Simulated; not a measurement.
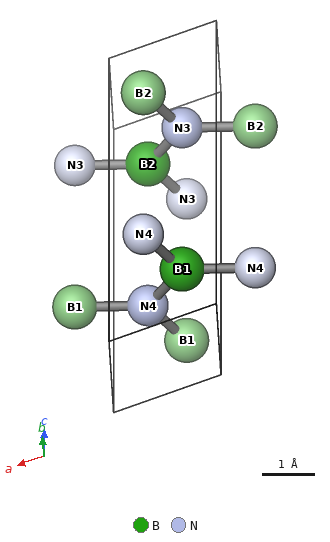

**Figure 1.** The input geometry (ball-and-stick view of the cell of the calculation, seen at an oblique angle; neighbours outside the cell are drawn fainter; atoms are numbered from 1 in the order of the input). Near neighbours in the crystal (not all of them lie inside the picture): B has 3 N at 1.42 Å; N has 3 B at 1.42 Å.

**BN: single-point calculation**

BN (4 atoms in the cell), computed with DFT LDA, scalar-relativistic, plane waves, PAW, PAW set soft_1, no spin polarisation.

The structure derives from an entry of the Crystallography Open Database. Figures and captions count atoms from 1; the log counts them from 0 in places.

### Input
```yaml
crystal:
  lattice:
    - [2.4593624161, 0.0, 0.0]
    - [-1.2296812081, 2.1298703295, 0.0]
    - [0.0, 0.0, 6.6466113041]
  atoms:
    - { symbol: B, position: [0.3333333333, 0.6666666667, 0.25] }
    - { symbol: B, position: [0.6666666667, 0.3333333333, 0.75] }
    - { symbol: "N", position: [0.3333333333, 0.6666666667, 0.75] }
    - { symbol: "N", position: [0.6666666667, 0.3333333333, 0.25] }
basis:
  ecutwfc: 520.0
kpoints:
  mp_grid: { grid: [12, 12, 4] }
hamiltonian:
  xc: lda
  pseudopotentials: { kind: paw, paw: { folder: soft_1 } }
scf:
  occupations: { method: gaussian, width: 0.05 }
output:
  forces: true
  stress: true
  eigenvalues: true
  write_density: true
  write_potential: true
  elf: true
  volumetric_format: npy
```

Machine: 1 thread of Arm Neoverse N1, 98 GiB of memory available, shared host.

Command:
```bash
dft run input.yaml --threads 1 --pin off --max-ram 2048MiB --backend cpu --events-out ev --progress --plain --runs-dir out
```

### What the program printed
```
Warning: [file] the record states the generating functional pbe (its physics header spells it `PBE`), which answers neither for hamiltonian.xc's functional nor for the lda family's — results may be inconsistent (PPs are generated against a specific XC)
Warning: [file] the record states the generating functional pbe (its physics header spells it `PBE`), which answers neither for hamiltonian.xc's functional nor for the lda family's — results may be inconsistent (PPs are generated against a specific XC)
Engine: dft, aarch64-unknown-linux-gnu
Pseudopotentials: kind: paw
Pseudopotential: B, paw, valence charge 3, recommended cutoff 420 eV (normal), [file]
Pseudopotential: N, paw, valence charge 5, recommended cutoff 420 eV (normal), [file]
Functional definition: SPW92
  exchange = slater_x
  correlation = pw_c
Crystal: 4 atoms, lattice volume = 34.816 Å³
Basis set: ecut = 520 eV, 955 PW (Γ)
Bands: 12, of which v1, the nominal top of the filled ones, is band 8 counted from 1 (7 counted from 0)
Symmetry: 24 space group operations
Space group: P63/mmc (ITA 194), of the structure as read, at distance tolerance 3.3e-5 Å
k-points: 57 of 576
Non-local potential: B, projectors of the file, l = 0: 2, l = 1: 2, l = 2: 1
Non-local potential: N, projectors of the file, l = 0: 2, l = 1: 2, l = 2: 1
PAW form: soft (Blöchl's): semilocal exchange-correlation on the pseudo side does not see the compensation charge
PAW frozen core: B, regenerated for the run's functional, and the local potential with it (the file was generated under x = pbe(κ = 0.804, μ = 0.2195149727645171), c = pbe(β = 0.06672455060314922))
PAW frozen core: N, regenerated for the run's functional, and the local potential with it (the file was generated under x = pbe(κ = 0.804, μ = 0.2195149727645171), c = pbe(β = 0.06672455060314922))
PAW one-centre angular grid: B, 110 points (default); XC on 64 Gauss nodes
PAW one-centre angular grid: N, 110 points (default); XC on 64 Gauss nodes
Initial density: superposition of atomic densities (chi_scale 0.1, normalization cell, long waves kept (reshape's long-wave potential 0.01 eV rms))
Initial wavefunctions: pseudopotential atomic-orbital guess
Functional: x = slater, c = lda
SCF iter   1: F=—  HF=-1055.863740 eV  |F-HF|=—  |Δ(HF+E_count)|=         —  Δρ=1.55e-1  dr2=8.14e0  ethr=3.10e-3  ⟨swp⟩=5.9  Hψ=4105  notcnv=0
preconditioner: auto → none  [insulator: Δε(μ)=5.863 eV  Ē_g=17.490 eV  σ=0.050 eV  W_gap=1.00  n_scr=4 (ndim 8)  ℏωp=25.2 eV  f_vac=0.000  D(μ)=0.00/eV (n_scr^D=0)  ε∞_Penn≈3.1]
SCF iter   2: F=—  HF=-1052.997119 eV  |F-HF|=—  |Δ(HF+E_count)|=    2.87e0  Δρ=7.14e-2  dr2=9.51e-1  ethr=3.10e-3  ⟨swp⟩=3.2  Hψ=2089  notcnv=0
SCF iter   3: F=—  HF=-1052.703672 eV  |F-HF|=—  |Δ(HF+E_count)|=   2.93e-1  Δρ=2.26e-2  dr2=9.72e-2  ethr=3.10e-3  ⟨swp⟩=2.3  Hψ=1585  notcnv=0
SCF iter   4: F=—  HF=-1052.679050 eV  |F-HF|=—  |Δ(HF+E_count)|=   2.46e-2  Δρ=8.73e-3  dr2=1.44e-2  ethr=6.07e-4  ⟨swp⟩=2.2  Hψ=1095  notcnv=0
SCF iter   5: F=—  HF=-1052.675531 eV  |F-HF|=—  |Δ(HF+E_count)|=   3.52e-3  Δρ=1.36e-3  dr2=2.96e-4  ethr=9.03e-5  ⟨swp⟩=2.7  Hψ=1264  notcnv=0
SCF iter   6: F=—  HF=-1052.675489 eV  |F-HF|=—  |Δ(HF+E_count)|=   4.23e-5  Δρ=1.82e-4  dr2=6.52e-6  ethr=1.85e-6  ⟨swp⟩=1.8  Hψ=1074  notcnv=0
SCF iter   7: F=—  HF=-1052.675486 eV  |F-HF|=—  |Δ(HF+E_count)|=   2.89e-6  Δρ=7.48e-6  dr2=1.20e-8  ethr=6.25e-10  ⟨swp⟩=7.7  Hψ=5519  notcnv=0
SCF iter   8: F=-1052.675486 eV  HF=-1052.675486 eV  |F-HF|=2.96e-12  |Δ(HF+E_count)|=   1.87e-9  Δρ=2.68e-7  dr2=1.34e-11  ethr=7.53e-11  ⟨swp⟩=4.8  Hψ=3615  notcnv=0
SCF 1 converged in 8 iterations: F = -1052.675486 eV  dr2 = 1.34e-11
  greatest PAW one-centre occupation: 0.800 electrons in one spin orbital (limit 2), on the N atom at site 3 (counted from 0), in its partial waves of l = 0
```

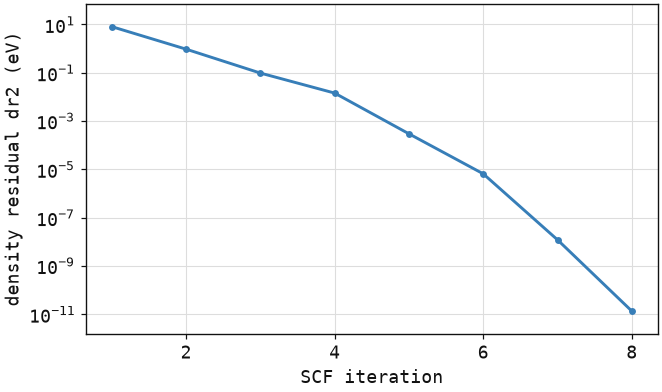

**Figure 2.** Convergence of the self-consistent field: density residual dr2 against the SCF iteration. The residual falls at every step.

```
SCF converged after 8 iterations
Free energy (F): -1052.675486 eV
Harris-Foulkes:  -1052.675486 eV  (|F-HF|=2.96e-12)
Internal energy: -1052.675486 eV  (E = F + TS)
E sigma→0 (E₀):  -1052.675486 eV
Fermi energy:    6.848182 eV
--- Per-component energies (eV) ---
  E_band       = -38.891074
  E_kinetic    = 367.119462
  E_local      = -673.500331  (includes V_loc(G=0)·N_el)
  E_nonlocal   = 91.011980
  E_hartree    = 227.358424
  E_xc         = -182.946526
  E_vxc        = -226.865548  (∫ρ·V_xc dr)
  E_paw        = -384.644658  (= ΣΔE_a)
  E_vpaw       = -51.373345  (= ΣTr[D̂ρ^β])
  E_aug_tail   = -0.000094  (compensation charges beyond the density's cutoff)
  E_ewald      = -497.325501
  E_core_change = 0.251757  (= ΣΔE_core)
  E_smearing   = -0.000000  (= −TS)
  E_closure    = 0.000000  (closes the sum)
  Σ components = -1052.675486   (vs F -1052.675486, Δ=0.00e0)
--- Forces (eV/Å), atoms counted from 1 ---
  atom   1  B      0.00000000    -0.00000000     0.00000000
  atom   2  B     -0.00000000     0.00000000     0.00000000
  atom   3  N      0.00000000    -0.00000000     0.00000000
  atom   4  N     -0.00000000     0.00000000     0.00000000
  max |Σ_I F_I| component: 6.48e-17 eV/Å
--- Stress (GPa, compression-positive) ---
       13.710695      -0.000000      -0.000000
       -0.000000      13.710695       0.000000
       -0.000000       0.000000      -0.534617
  P = ⅓ Tr σ = 8.9623 GPa (89.623 kbar)
--- Band table (eV; the first three rows and the last of 57) ---
  k-point 0: bands = ["-13.1422", "-12.8350", "-1.8272", "0.3352", "3.4921", "3.4921", "3.5258", "3.5258", "9.6737", "14.9275", "16.6787", "16.6787"]
  k-point 1: bands = ["-13.0997", "-12.8827", "-1.5641", "-0.0573", "3.4971", "3.4971", "3.5209", "3.5209", "10.3970", "14.0165", "16.6958", "16.6958"]
  k-point 2: bands = ["-12.9938", "-12.9938", "-0.8710", "-0.8710", "3.5089", "3.5089", "3.5089", "3.5089", "12.1303", "12.1303", "16.7375", "16.7375"]
  k-point 56: bands = ["-9.0699", "-9.0699", "-3.4951", "-3.4951", "-2.3452", "-2.3452", "4.7635", "4.7635", "9.3968", "9.3968", "16.5509", "16.5509"]
```

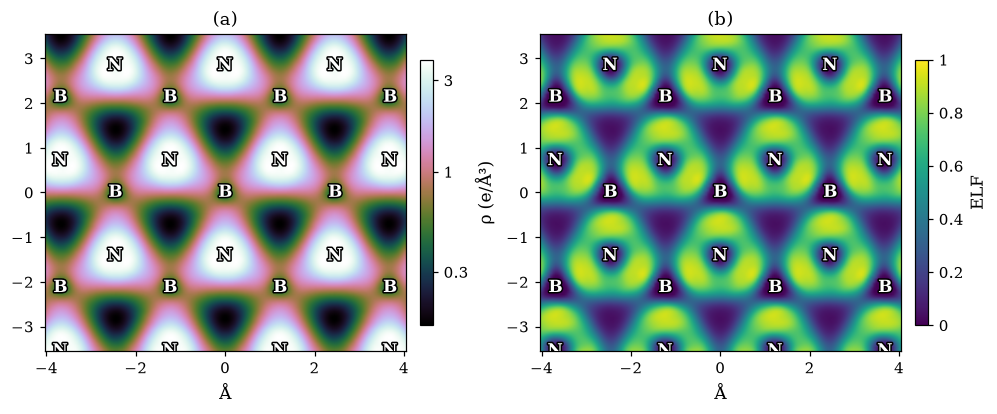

**Figure 3.** (a) valence charge density (pseudo); (b) ELF on the (001) plane of the conventional cell. The section cuts through B and N sites. Away from the nuclei the density in this plane falls to 0.16 e/Å³ at its lowest. The fields are those of the smooth PAW valence density.

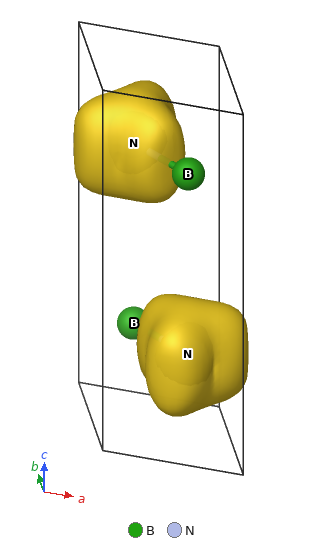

**Figure 4.** Isosurface of the electron localisation function at 0.7 (yellow), seen at an oblique angle. Only the valence region is drawn (cores and ρ < 0.01 e/Å³ removed). Sticks mark near contacts. The outline is the cell set on symmetry axes. Along the contacts the grid gives the following. B–N (1.42 Å): the ELF peaks at about 0.95 between the atoms, which marks a shared but strongly polarised pair.

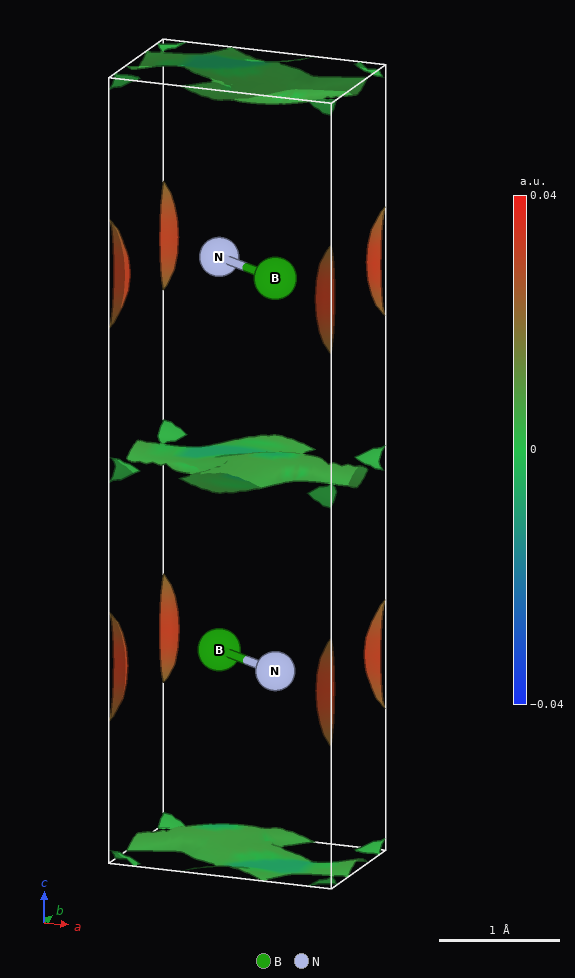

**Figure 5.** Non-covalent interaction (NCI) plot: the surface where the reduced density gradient is 0.4, for densities under 0.05 a.u., coloured by sign(λ₂)ρ; seen slightly off an axis. The outline is the cell set on symmetry axes. Between B on one side and B on the other: a weak, van der Waals-like contact (green) (×2) Sheets between layers or molecules: weak, van der Waals-like contact (green) (×2)

### Summary

```tsv
quantity	value
outcome	converged
space group (tolerance 0.01 Å)	P6₃/mmc (194)
electrons treated	16
free energy	−1052.6755 eV
Fermi energy	6.848 eV
gap on the k-point mesh	4.17 eV
pressure	8.96 GPa
largest force (length of the vector)	under 0.001 eV/Å
wall time	5.3 s
peak memory	0.29 GiB
```

### Remarks

Warnings of the run: the PAW datasets were made with another functional.
